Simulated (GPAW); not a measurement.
# CsPbBr3: convergence and level of theory in optics, part 2 of 2

Settings are changed, step by step, from a base run on CsPbBr3.

GPAW 26.7.0; DFT, LDA, plane-wave PAW (GPAW data sets), scalar-relativistic, RPA, optical limit.

So far, electronic dielectric constant ε∞, mean over x, y and z (by symmetry where fewer were run): step 4 (dielectric function, RPA) 5.34.

**7. Tetrahedron sum (continued)**

The Im ε has structure finer than the step of the table below, so its rows give means over 1 eV, whole bins alone (the curve runs from 0 to 22.6 eV). Peaks (eV: height): base run 2.5: 4.40, 3.0: 5.03, 3.6: 4.54, 7.2: 2.58, 10.0: 2.01; tetrahedron sum 3.7: 5.12.

The runs together. Table of Im ε by photon energy; means over each step:

```csv
photon energy (eV),base run,tetrahedron sum
1,0.569,0.195
2,2.45,1.52
3,4.19,4.24
4,3.79,4.97
5,2.83,3.56
6,2.14,2.22
7,2.25,2.34
8,1.79,1.82
9,1.44,1.44
10,1.75,1.78
11,1.36,1.38
12,1.15,1.15
13,1.10,1.13
14,1.17,1.16
15,1.13,1.11
16,0.871,0.903
17,0.773,0.779
18,0.623,0.615
19,0.536,0.567
20,0.558,0.558
21,0.584,0.570
22,0.559,0.566
```

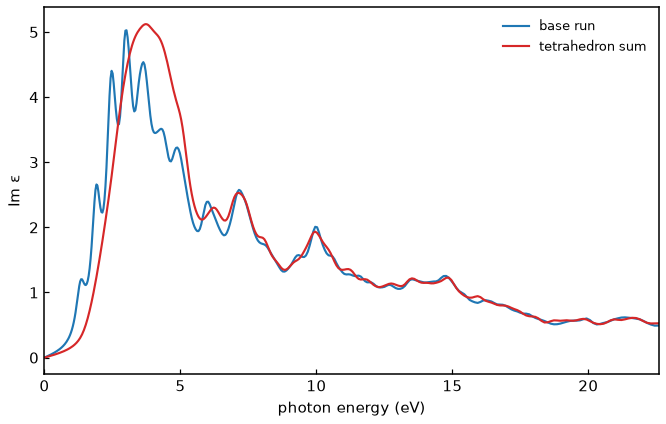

Im ε against photon energy.

ε∞ goes from 5.34 to 5.12 and the main peak, at 3.00 eV before, now lies at 3.73 eV, at about the same cost with the bands' step included (this step alone took 41 s, against 34 s).

**8. ALDA kernel**

ALDA on top of RPA lets exchange and correlation respond too.

This step: DFT, LDA, plane-wave PAW (GPAW data sets), scalar-relativistic, linear-response TDDFT with the ALDA kernel, optical limit (GPAW 26.7.0).

Input file df.py:

```python
from gpaw.response.df import DielectricFunction

df = DielectricFunction('full.gpw', frequencies={'type': 'nonlinear', 'domega0': 0.03, 'omega2': 8},
                        ecut=50,
                        eta=0.2,
                        nbands=86,
                        txt='df.txt')
for direction in ['x']:
    df.get_dielectric_function(xc='ALDA', direction=direction, filename=f'df_{direction}.csv')
```

Launch:

```
> OMP_NUM_THREADS=1 python df.py
```

Numbers of over 12 decimals in the logs are rounded to 6 here.

The log of the run:

```text
Using integrator: PointIntegrator
NonLinearFrequencyDescriptor(from 0.000 to 47.253 eV, 458 points)
Nonperiodic BCs:  [False False False]
Using integrator: PointIntegrator
NonLinearFrequencyDescriptor(from 0.000 to 47.253 eV, 458 points)
Nonperiodic BCs:  [False False False]

Calculating chi0 body with:
    Ground state adapter containing:
    Number of spins: 1
    Number of kpoints: 216
    Number of irreducible kpoints: 20
    Number of completely occupied states: 22
    Number of partially occupied states: 22

    Linear response parametrization:
    q_c: [0.0, 0.0, 0.0]
[...]
Calculating chi0 optical extensions with:
    Ground state adapter containing:
    Number of spins: 1
    Number of kpoints: 216
    Number of irreducible kpoints: 20
    Number of completely occupied states: 22
    Number of partially occupied states: 22

    Linear response parametrization:
    Number of frequency points: 458
    Planewave cutoff: 50.0
    Number of bands: 86
    Number of planewaves: 171
    Broadening (eta): 0.2
Integrating chi0 head and wings.

Symmetries of q_c:
    Direct symmetries (Uq -> q): 48
    Indirect symmetries (TUq -> q): 0
In total 48 allowed symmetries.

20 groups of equivalent kpoints. 90.740741% reduction.

Integral kind: spectral function wings
```

Elapsed: 47 s, on 1 thread of Arm Neoverse V2, shared host; peak memory 2.2 GiB.

Read-outs, printed or worked out from the files:

| Quantity | Value |
| --- | --- |
| electronic dielectric constant ε∞, mean over x, y and z (by symmetry where fewer were run) | 5.604 |
| main peak of Im epsilon, first axis | 2.993 eV |

The Im ε has structure finer than the step of the table below, so its rows give means over 1 eV, whole bins alone (the curve runs from 0 to 22.6 eV). Peaks (eV: height): base run 2.5: 4.40, 3.0: 5.03, 3.6: 4.54, 7.2: 2.58, 10.0: 2.01; ALDA kernel 2.5: 4.69, 3.0: 5.33, 3.6: 4.81, 7.1: 2.93, 10.0: 2.22.

The runs together. Im ε against photon energy; means over each step:

```csv
photon energy (eV),base run,ALDA kernel
1,0.569,0.597
2,2.45,2.62
3,4.19,4.45
4,3.79,3.98
5,2.83,2.94
6,2.14,2.35
7,2.25,2.57
8,1.79,1.83
9,1.44,1.51
10,1.75,1.89
11,1.36,1.44
12,1.15,1.31
13,1.10,1.27
14,1.17,1.34
15,1.13,1.20
16,0.871,0.911
17,0.773,0.763
18,0.623,0.600
19,0.536,0.558
20,0.558,0.592
21,0.584,0.623
22,0.559,0.552
```

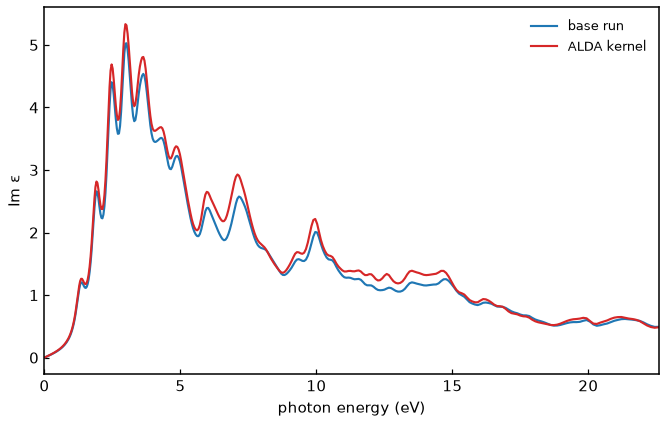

Im ε, plotted against photon energy.

ε∞ goes from 5.34 to 5.60 and the main peak goes from 3.00 to 2.99 eV, at about the same cost with the bands' step included (this step alone took 47 s, against 34 s).

**9. The ladder**

Missteps, static runs and runs along another axis are left out of this table.

Times include the step that made the bands; memory is that of the last step alone.

Times are for 1 thread of Arm Neoverse V2, shared host. The runs compared:

```csv
no.,run,"electronic dielectric constant ε∞, mean over x, y and z (by symmetry where fewer were run)","main peak of Im epsilon, first axis (eV)",time,memory (GiB)
1,"dielectric function, RPA",5.341,3.000,5.6 min,0.91
2,fewer bands,5.310,3.001,5.3 min,0.84
3,tetrahedron sum,5.122,3.731,5.7 min,0.92
4,ALDA kernel,5.604,2.993,5.8 min,2.2
```

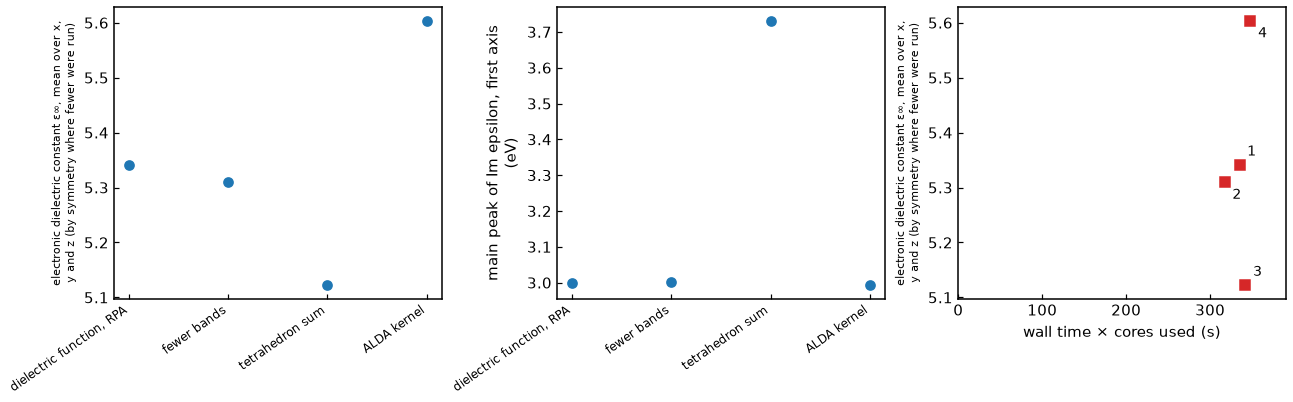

The series as plots; the last panel sets the first result against cost, with the runs numbered as in the table.

**10. Results**

```yaml
electronic_dielectric_constant_eps_infinity_mean_over_x_y_and_z_by_symmetry_where_fewer_were_run_rpa: 5.34
main_peak_of_im_epsilon_first_axis: 3.00 eV
```

ε∞, missteps apart, moves most in “ALDA kernel” (+5 %) and “tetrahedron sum” (-4 %). It changes by under 1 % in “fewer bands”. On the mesh the gap is 1.33 eV and the least direct gap 1.33 eV. Across the runs of step 9 the electronic dielectric constant ε∞, mean over x, y and z (by symmetry where fewer were run) runs from 5.12 (tetrahedron sum) to 5.60 (ALDA kernel). In the base spectrum excitons and phonon-assisted transitions are missing; LDA gaps are as a rule too small, which pulls the onset down and ε∞ up, while the missing spin-orbit coupling works the other way with such heavy atoms. Spin-orbit coupling is left out although heavy atoms are present. The sum runs over mesh points, so small or evenly spaced maxima can still be ripples of the mesh. The curves end at 23 eV, about where the summed bands run out.

[Machine, clock and banner lines and Python warnings are left out of the logs.]

[Logs are printed without paths, hosts, clocks, repeated set-up lines and the standing remarks that a program may print on its own settings, such as how far it seeks lower states.]

[Hosts, paths, dates, database ids (printed as entryN), source tags and the programs' standing remarks are cut or masked in the printed files.]
